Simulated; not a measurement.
# Geometry relaxation of Cd (part 1 of 2)

Cd (2 atoms in the cell), computed with DFT r2SCAN, scalar-relativistic, plane waves, PAW, no spin polarisation.

The structure was made by swapping elements on the sites of another compound; it need not be a known phase. It belongs to a series of runs on one base structure; here: Cu -> Cd on all its sites, cell and atoms relaxed.

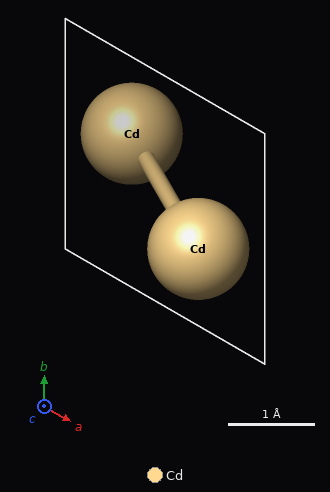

*The structure as given in the input (ball-and-stick view of the cell of the calculation, along the c axis).*

Near neighbours in the crystal (not all of them lie inside the picture): Cd has 12 Cd at 2.68 Å.

### Results in brief

| quantity | value |
| --- | --- |
| outcome | converged |
| space group (tolerance 0.01 Å) | P6₃/mmc (194) |
| electrons treated | 40 |
| free energy | −16536.3718 eV |
| Fermi energy | 14.335 eV |
| gap on the k-point mesh | none (metallic) |
| pressure | −0.30 GPa |
| final volume | 44.27 Å³ |
| largest force (length of the vector) at the end | under 0.001 eV/Å |
| final cell | a = 2.962 Å, b = 2.962 Å, c = 5.824 Å, α = 90.00°, β = 90.00°, γ = 120.00° |
| hardware | 1 thread of Arm Neoverse V2, 112 GiB of memory available, shared host |
| wall time | 74 s |
| peak memory | 0.46 GiB |

### The input
```yaml
crystal:
  lattice:
    - [2.6840861399, 0.0, 0.0]
    - [-1.34204307, 2.3244867831, 0.0]
    - [0.0, 0.0, 4.3805082687]
  atoms:
    - { symbol: Cd, position: [0.3333333333, 0.6666666667, 0.25] }
    - { symbol: Cd, position: [0.6666666667, 0.3333333333, 0.75] }
basis:
  ecutwfc: 500
kpoints:
  mp_grid: { grid: [12, 12, 4] }
hamiltonian:
  xc: r2scan
scf:
  occupations: { method: gaussian, width: 0.1 }
output:
  forces: true
  stress: true
  eigenvalues: true
relax:
  adjacent_minimum: "off"
  f_tol: 0.05
  max_steps: 60
  cell: { stress_tol: 0.5 }
```

Command:
```bash
dft run input.yaml --threads 1 --pin off --max-ram 2560MiB --backend cpu --events-out ev --progress --plain --runs-dir out
```

### Log
```
Engine: dft, aarch64-unknown-linux-gnu
Pseudopotentials: kind: paw
Pseudopotential: Cd, paw, valence charge 20, recommended cutoff 500 eV (meta_gga), Cd.paw
Functional definition: r2SCAN
  parameter k0 = 0.174
  parameter k1 = 0.065
  parameter a1 = 4.9479
  exchange = r2scan_x(k0 = k0, k1 = k1, a1 = a1)
  correlation = r2scan_c
Crystal: 2 atoms, lattice volume = 27.331 Å³
Basis set: ecut = 500 eV, 699 PW (Γ), exchange–correlation on 80×80×128 points (64 copies of the dense FFT grid, shifted against one another)
Bands: 24, of which v1, the nominal top of the filled ones, is band 20 counted from 1 (19 counted from 0)
Symmetry: 24 space group operations
Space group: P63/mmc (ITA 194), of the structure as read, at distance tolerance 3.0e-5 Å
k-points: 57 of 576
Non-local potential: Cd, projectors of the file, l = 0: 3, l = 1: 2, l = 2: 2, l = 3: 1
PAW form: soft (Blöchl's): semilocal exchange-correlation on the pseudo side does not see the compensation charge
PAW frozen core: Cd, regenerated for the run's functional (the file was generated under x = pbe(κ = 0.804, μ = 0.2195149727645171), c = pbe(β = 0.06672455060314922))
PAW one-centre angular grid: Cd, 590 points (default); XC on 160 Gauss nodes
Initial density: superposition of atomic densities (neutral atoms: chi_scale 0, normalization atom), corrected by the library's trained network
Initial wavefunctions: pseudopotential atomic-orbital guess
Functional: x = r2scan, c = r2scan; τ floored in thin density (d = 2e-4 eV/Å³)
SCF iter   1: F=—  HF=-16533.633398 eV  |F-HF|=—  |Δ(HF+E_count)|=         —  Δρ=8.05e-3  dr2=6.81e-3  dr2_τ=2.26e-2  ethr=1.77e-3  ⟨swp⟩=4.9  Hψ=5052  notcnv=0
preconditioner: auto → none  [insulator: Δε(μ)=0.169 eV  Ē_g=17.550 eV  σ=0.100 eV  W_gap=0.77  n_scr=10 (ndim 8)  ℏωp=34.8 eV  f_vac=0.000  D(μ)=0.18/eV (n_scr^D=0)  ε∞_Penn≈4.9]
SCF iter   2: F=—  HF=-16533.675139 eV  |F-HF|=—  |Δ(HF+E_count)|=   4.17e-2  Δρ=4.10e-3  dr2=1.04e-3  dr2_τ=4.15e-4  ethr=1.70e-5  ⟨swp⟩=2.3  Hψ=2816  notcnv=0  defer=2
SCF iter   3: F=—  HF=-16533.676498 eV  |F-HF|=—  |Δ(HF+E_count)|=   1.36e-3  Δρ=8.28e-4  dr2=7.25e-5  dr2_τ=6.01e-6  ethr=2.61e-6  ⟨swp⟩=2.5  Hψ=2130  notcnv=0  defer=2
SCF iter   4: F=—  HF=-16533.676546 eV  |F-HF|=—  |Δ(HF+E_count)|=   4.82e-5  Δρ=1.34e-4  dr2=3.90e-6  dr2_τ=1.81e-7  ethr=1.81e-7  ⟨swp⟩=2.0  Hψ=2505  notcnv=0  defer=2
SCF iter   5: F=—  HF=-16533.676550 eV  |F-HF|=—  |Δ(HF+E_count)|=   4.01e-6  Δρ=7.85e-5  dr2=1.31e-6  dr2_τ=4.69e-8  ethr=9.75e-9  ⟨swp⟩=2.0  Hψ=2183  notcnv=0  defer=2
SCF iter   6: F=—  HF=-16533.676550 eV  |F-HF|=—  |Δ(HF+E_count)|=   2.04e-7  Δρ=3.29e-5  dr2=2.45e-7  dr2_τ=1.06e-8  ethr=3.27e-9  ⟨swp⟩=2.3  Hψ=2046  notcnv=0  defer=2
SCF iter   7: F=-16533.676550 eV  HF=-16533.676550 eV  |F-HF|=8.31e-9  |Δ(HF+E_count)|=   4.39e-8  Δρ=7.77e-6  dr2=1.48e-8  dr2_τ=4.45e-10  ethr=2.50e-10  ⟨swp⟩=4.1  Hψ=4439  notcnv=0
SCF 1 converged in 7 iterations: F = -16533.676550 eV  dr2 = 1.48e-8
  greatest PAW one-centre occupation: 1.001 electrons in one spin orbital (limit 2), on the Cd atom at site 1 (counted from 0), in its partial waves of l = 0
relax step   1: F+E_penalty+E_count = -16533.67654997 eV  Δ(F+E_penalty+E_count) = +0.000e0 eV  max|allowed force component| = 7.401e-17 eV/Å  Δτ_max = 0.0000 Å  P = +88.731 GPa  Ω = 27.331 Å³  (7 SCF iters, dr2 threshold 1.00e-7 eV, accepted)
Crystal: 2 atoms, lattice volume = 31.516 Å³
Basis set: ecut = 500 eV, 785 PW (Γ), exchange–correlation on 80×80×128 points (64 copies of the dense FFT grid, shifted against one another)
Initial density: handed on by an earlier stage of this run
Initial wavefunctions: those handed on with the density
iter 1 solved again at ethr=2.48e-4 eV; its pass at ethr=3.10e-3 eV (dr2=9.90e-2 eV) is discarded
SCF iter   1: F=—  HF=-16534.259089 eV  |F-HF|=—  |Δ(HF+E_count)|=         —  Δρ=1.86e-2  dr2=9.98e-2  dr2_τ=1.16e0  ethr=2.48e-4  ⟨swp⟩=1.0  Hψ=7677  notcnv=0
preconditioner: auto → Kerker (q_TF=auto, 2.839 Å⁻¹)  [metal: Δε(μ)=0.082 eV  Ē_g=16.286 eV  σ=0.100 eV  W_gap=0.41  n_scr=10 (ndim 8)  ℏωp=32.4 eV  f_vac=0.000  D(μ)=0.27/eV (n_scr^D=0)]
SCF iter   2: F=—  HF=-16535.282957 eV  |F-HF|=—  |Δ(HF+E_count)|=    1.02e0  Δρ=5.61e-3  dr2=3.65e-3  dr2_τ=1.12e-3  ethr=2.48e-4  ⟨swp⟩=2.0  Hψ=2736  notcnv=0
preconditioner: auto → none  [insulator: Δε(μ)=0.128 eV  Ē_g=16.144 eV  σ=0.100 eV  W_gap=0.50  n_scr=10 (ndim 8)  ℏωp=32.4 eV  f_vac=0.000  D(μ)=0.25/eV (n_scr^D=0)  ε∞_Penn≈5.0]
SCF iter   3: F=—  HF=-16535.285205 eV  |F-HF|=—  |Δ(HF+E_count)|=   2.25e-3  Δρ=2.72e-3  dr2=8.94e-4  dr2_τ=1.36e-4  ethr=9.13e-6  ⟨swp⟩=2.0  Hψ=2676  notcnv=0
SCF iter   4: F=—  HF=-16535.286115 eV  |F-HF|=—  |Δ(HF+E_count)|=   9.09e-4  Δρ=1.91e-4  dr2=3.75e-6  dr2_τ=1.20e-6  ethr=2.24e-6  ⟨swp⟩=2.0  Hψ=2506  notcnv=0
SCF iter   5: F=—  HF=-16535.286121 eV  |F-HF|=—  |Δ(HF+E_count)|=   6.38e-6  Δρ=5.28e-5  dr2=5.74e-7  dr2_τ=1.54e-8  ethr=5.00e-10  ⟨swp⟩=6.8  Hψ=6307  notcnv=0
SCF iter   6: F=-16535.286121 eV  HF=-16535.286121 eV  |F-HF|=5.45e-8  |Δ(HF+E_count)|=   6.23e-9  Δρ=1.96e-5  dr2=8.62e-8  dr2_τ=1.64e-9  ethr=5.00e-10  ⟨swp⟩=4.9  Hψ=5167  notcnv=0
SCF 2 converged in 6 iterations: F = -16535.286121 eV  dr2 = 8.62e-8
[... from here on the iterations of each SCF are left out, up to the last one ...]
relax step   2: F+E_penalty+E_count = -16535.28612116 eV  Δ(F+E_penalty+E_count) = -1.610e0 eV  max|allowed force component| = 2.961e-16 eV/Å  Δτ_max = 0.0000 Å  P = +40.602 GPa  Ω = 31.516 Å³  energy of the carried Pulay correction = -3.971e-3 eV  (6 SCF iters, dr2 threshold 2.00e-7 eV, accepted)
Crystal: 2 atoms, lattice volume = 35.753 Å³
Basis set: ecut = 500 eV, 917 PW (Γ), exchange–correlation on 80×80×128 points (64 copies of the dense FFT grid, shifted against one another)
preconditioner: auto → Kerker (q_TF=auto, 2.780 Å⁻¹)  [metal: Δε(μ)=0.037 eV  Ē_g=15.247 eV  σ=0.100 eV  W_gap=0.21  n_scr=10 (ndim 8)  ℏωp=30.4 eV  f_vac=0.000  D(μ)=0.50/eV (n_scr^D=2)]
preconditioner: auto → none  [insulator: Δε(μ)=0.099 eV  Ē_g=15.122 eV  σ=0.100 eV  W_gap=0.51  n_scr=10 (ndim 8)  ℏωp=30.4 eV  f_vac=0.000  D(μ)=0.42/eV (n_scr^D=2)  ε∞_Penn≈5.0]
SCF 3 converged in 6 iterations: F = -16536.003059 eV  dr2 = 5.99e-8
relax step   3: F+E_penalty+E_count = -16536.00305901 eV  Δ(F+E_penalty+E_count) = -7.169e-1 eV  max|allowed force component| = 2.498e-16 eV/Å  Δτ_max = 0.0000 Å  P = +16.547 GPa  Ω = 35.753 Å³  energy of the carried Pulay correction = -7.461e-3 eV  (6 SCF iters, dr2 threshold 2.00e-7 eV, accepted)
Crystal: 2 atoms, lattice volume = 39.387 Å³
Basis set: ecut = 500 eV, 1003 PW (Γ), exchange–correlation on 80×80×128 points (64 copies of the dense FFT grid, shifted against one another)
preconditioner: auto → Resta (q_TF=auto, 2.735 Å⁻¹)  ε∞=5.0  [insulator: Δε(μ)=0.115 eV  Ē_g=14.511 eV  σ=0.100 eV  W_gap=0.58  n_scr=22 (ndim 8)  ℏωp=29.0 eV  f_vac=0.000  D(μ)=0.58/eV (n_scr^D=2)  ε∞_Penn≈5.0]
SCF 4 converged in 7 iterations: F = -16536.244417 eV  dr2 = 9.86e-8
relax step   4: F+E_penalty+E_count = -16536.24441728 eV  Δ(F+E_penalty+E_count) = -2.414e-1 eV  max|allowed force component| = 1.943e-16 eV/Å  Δτ_max = 0.0000 Å  P = +5.923 GPa  Ω = 39.387 Å³  energy of the carried Pulay correction = -1.011e-2 eV  (7 SCF iters, dr2 threshold 2.00e-7 eV, accepted)
Crystal: 2 atoms, lattice volume = 41.785 Å³
Basis set: ecut = 500 eV, 1099 PW (Γ), exchange–correlation on 80×80×128 points (64 copies of the dense FFT grid, shifted against one another)
preconditioner: auto → Kerker (q_TF=auto, 2.709 Å⁻¹)  [metal: Δε(μ)=0.028 eV  Ē_g=14.082 eV  σ=0.100 eV  W_gap=0.16  n_scr=22 (ndim 8)  ℏωp=28.1 eV  f_vac=0.000  D(μ)=0.44/eV (n_scr^D=2)]
SCF 5 converged in 7 iterations: F = -16536.300777 eV  dr2 = 3.76e-8
relax step   5: F+E_penalty+E_count = -16536.30077706 eV  Δ(F+E_penalty+E_count) = -5.636e-2 eV  max|allowed force component| = 1.527e-16 eV/Å  Δτ_max = 0.0000 Å  P = +1.544 GPa  Ω = 41.785 Å³  energy of the carried Pulay correction = -1.170e-2 eV  (7 SCF iters, dr2 threshold 2.00e-7 eV, accepted)
Crystal: 2 atoms, lattice volume = 43.019 Å³
preconditioner: auto → Resta (q_TF=auto, 2.695 Å⁻¹)  ε∞=5.0  [insulator: Δε(μ)=0.136 eV  Ē_g=13.896 eV  σ=0.100 eV  W_gap=0.59  n_scr=22 (ndim 8)  ℏωp=27.7 eV  f_vac=0.000  D(μ)=0.56/eV (n_scr^D=2)  ε∞_Penn≈5.0]
SCF 6 converged in 7 iterations: F = -16536.311779 eV  dr2 = 4.76e-8
relax step   6: F+E_penalty+E_count = -16536.31177866 eV  Δ(F+E_penalty+E_count) = -1.100e-2 eV  max|allowed force component| = 1.480e-16 eV/Å  Δτ_max = 0.0000 Å  P = -0.233 GPa  Ω = 43.019 Å³  energy of the carried Pulay correction = -1.248e-2 eV  (7 SCF iters, dr2 threshold 2.00e-7 eV, accepted)
Crystal: 2 atoms, lattice volume = 43.251 Å³
Basis set: ecut = 500 eV, 1135 PW (Γ), exchange–correlation on 80×80×128 points (64 copies of the dense FFT grid, shifted against one another)
preconditioner: auto → Resta (q_TF=auto, 2.693 Å⁻¹)  ε∞=5.0  [insulator: Δε(μ)=0.120 eV  Ē_g=13.863 eV  σ=0.100 eV  W_gap=0.59  n_scr=22 (ndim 8)  ℏωp=27.7 eV  f_vac=0.000  D(μ)=0.63/eV (n_scr^D=2)  ε∞_Penn≈5.0]
preconditioner: auto → Kerker (q_TF=auto, 2.693 Å⁻¹)  [metal: Δε(μ)=0.083 eV  Ē_g=13.858 eV  σ=0.100 eV  W_gap=0.44  n_scr=22 (ndim 8)  ℏωp=27.7 eV  f_vac=0.000  D(μ)=0.68/eV (n_scr^D=2)]
SCF 7 converged in 5 iterations: F = -16536.315707 eV  dr2 = 1.21e-7
relax step   7: F+E_penalty+E_count = -16536.31570729 eV  Δ(F+E_penalty+E_count) = -3.929e-3 eV  max|allowed force component| = 1.850e-16 eV/Å  Δτ_max = 0.0000 Å  P = -0.548 GPa  Ω = 43.251 Å³  energy of the carried Pulay correction = -1.263e-2 eV  (5 SCF iters, dr2 threshold 2.00e-7 eV, accepted)
Crystal: 2 atoms, lattice volume = 43.128 Å³
Basis set: ecut = 500 eV, 1111 PW (Γ), exchange–correlation on 80×80×128 points (64 copies of the dense FFT grid, shifted against one another)
preconditioner: auto → Kerker (q_TF=auto, 2.694 Å⁻¹)  [metal: Δε(μ)=0.047 eV  Ē_g=13.907 eV  σ=0.100 eV  W_gap=0.25  n_scr=22 (ndim 8)  ℏωp=27.7 eV  f_vac=0.000  D(μ)=0.91/eV (n_scr^D=2)]
SCF 8 converged in 6 iterations: F = -16536.319083 eV  dr2 = 8.07e-8
relax step   8: F+E_penalty+E_count = -16536.31908286 eV  Δ(F+E_penalty+E_count) = -3.376e-3 eV  max|allowed force component| = 1.596e-16 eV/Å  Δτ_max = 0.0000 Å  P = -0.345 GPa  Ω = 43.128 Å³  energy of the carried Pulay correction = -1.255e-2 eV  (6 SCF iters, dr2 threshold 2.00e-7 eV, accepted)
Crystal: 2 atoms, lattice volume = 42.897 Å³
preconditioner: auto → Kerker (q_TF=auto, 2.697 Å⁻¹)  [metal: Δε(μ)=0.035 eV  Ē_g=13.982 eV  σ=0.100 eV  W_gap=0.20  n_scr=22 (ndim 8)  ℏωp=27.8 eV  f_vac=0.000  D(μ)=0.80/eV (n_scr^D=2)]
SCF 9 converged in 8 iterations: F = -16536.325202 eV  dr2 = 1.35e-7
relax step   9: F+E_penalty+E_count = -16536.32520161 eV  Δ(F+E_penalty+E_count) = -6.119e-3 eV  max|allowed force component| = 1.110e-16 eV/Å  Δτ_max = 0.0000 Å  P = +0.145 GPa  Ω = 42.897 Å³  energy of the carried Pulay correction = -1.241e-2 eV  (8 SCF iters, dr2 threshold 2.00e-7 eV, accepted)
Crystal: 2 atoms, lattice volume = 42.797 Å³
Basis set: ecut = 500 eV, 1089 PW (Γ), exchange–correlation on 80×80×128 points (64 copies of the dense FFT grid, shifted against one another)
preconditioner: auto → Resta (q_TF=auto, 2.698 Å⁻¹)  ε∞=4.9  [insulator: Δε(μ)=0.128 eV  Ē_g=14.077 eV  σ=0.100 eV  W_gap=0.57  n_scr=22 (ndim 8)  ℏωp=27.8 eV  f_vac=0.000  D(μ)=0.22/eV (n_scr^D=0)  ε∞_Penn≈4.9]
SCF 10 converged in 8 iterations: F = -16536.324360 eV  dr2 = 9.31e-8
relax step  10: F+E_penalty+E_count = -16536.32435962 eV  Δ(F+E_penalty+E_count) = +8.420e-4 eV  max|allowed force component| = 1.018e-16 eV/Å  Δτ_max = 0.0000 Å  P = +0.286 GPa  Ω = 42.797 Å³  energy of the carried Pulay correction = -1.234e-2 eV  (8 SCF iters, dr2 threshold 2.00e-7 eV, rejected (line search))
Crystal: 2 atoms, lattice volume = 42.960 Å³
Basis set: ecut = 500 eV, 1101 PW (Γ), exchange–correlation on 80×80×128 points (64 copies of the dense FFT grid, shifted against one another)
preconditioner: auto → Kerker (q_TF=auto, 2.696 Å⁻¹)  [metal: Δε(μ)=0.094 eV  Ē_g=14.011 eV  σ=0.100 eV  W_gap=0.49  n_scr=22 (ndim 8)  ℏωp=27.8 eV  f_vac=0.000  D(μ)=0.39/eV (n_scr^D=2)]
SCF 11 converged in 10 iterations: F = -16536.328875 eV  dr2 = 2.25e-11
relax step  11: F+E_penalty+E_count = -16536.32887473 eV  Δ(F+E_penalty+E_count) = -3.673e-3 eV  max|allowed force component| = 1.018e-16 eV/Å  Δτ_max = 0.0000 Å  P = +0.128 GPa  Ω = 42.960 Å³  energy of the carried Pulay correction = -1.244e-2 eV  (10 SCF iters, accepted)
Basis set: ecut = 500 eV, 1101 PW (Γ), exchange–correlation on 96×96×180 points (64 copies of the dense FFT grid, shifted against one another)
Initial wavefunctions: pseudopotential atomic-orbital guess (no wavefunctions were taken with the density)
preconditioner: auto → Kerker (q_TF=auto, 2.696 Å⁻¹)  [metal: Δε(μ)=0.069 eV  Ē_g=14.001 eV  σ=0.100 eV  W_gap=0.37  n_scr=22 (ndim 8)  ℏωp=27.8 eV  f_vac=0.000  D(μ)=0.40/eV (n_scr^D=2)]
SCF 12 converged in 6 iterations: F = -16536.359303 eV  dr2 = 5.77e-10
relax step  12: F+E_penalty+E_count = -16536.35930322 eV  Δ(F+E_penalty+E_count) = -3.043e-2 eV  max|allowed force component| = 1.295e-16 eV/Å  Δτ_max = 0.0000 Å  P = +0.754 GPa  Ω = 42.960 Å³  stress off target by 1.29e0 GPa  SCF on the basis re-selected at this cell (its energy is not comparable with the rows above)  (6 SCF iters)
basis re-selected at this cell: Δ(F+E_penalty+E_count) = -3.043e-2 eV, ΔP = +0.626 GPa vs the last step (what re-selecting the basis moved, of the pressure what is left beyond the Pulay correction that the steps carried, after the strain that the cell walked since its last selection, with what the two solves' SCF thresholds leave and, on support functions, any second-order correction that the steps lacked; it is no measure of the basis error at this ecutwfc). The dense FFT grid was sized anew with the basis: this SCF ran on 24×24×45 points, the steps before it on 20×20×32, so part of this shift can come from that change (see relax.cell in the input reference). This SCF's stress stands 1.29e0 GPa from its target on what of the cell is left free (relax.cell.stress_tol is 5.00e-1 GPa) and its largest allowed force component is 1.30e-16 eV/Å (relax.f_tol is 5.00e-2 eV/Å): not within both, so this SCF does not close the relaxation
Crystal: 2 atoms, lattice volume = 43.817 Å³
Basis set: ecut = 500 eV, 1125 PW (Γ), exchange–correlation on 96×96×180 points (64 copies of the dense FFT grid, shifted against one another)
preconditioner: auto → Kerker (q_TF=auto, 2.687 Å⁻¹)  [metal: Δε(μ)=0.071 eV  Ē_g=13.908 eV  σ=0.100 eV  W_gap=0.38  n_scr=22 (ndim 8)  ℏωp=27.5 eV  f_vac=0.000  D(μ)=0.37/eV (n_scr^D=2)]
SCF 13 converged in 7 iterations: F = -16536.363033 eV  dr2 = 2.16e-8
relax step  13: F+E_penalty+E_count = -16536.36303289 eV  Δ(F+E_penalty+E_count) = -3.730e-3 eV  max|allowed force component| = 2.174e-16 eV/Å  Δτ_max = 0.0000 Å  P = -0.226 GPa  Ω = 43.817 Å³  energy of the carried Pulay correction = -5.684e-4 eV  (7 SCF iters, dr2 threshold 2.00e-7 eV, accepted)
```
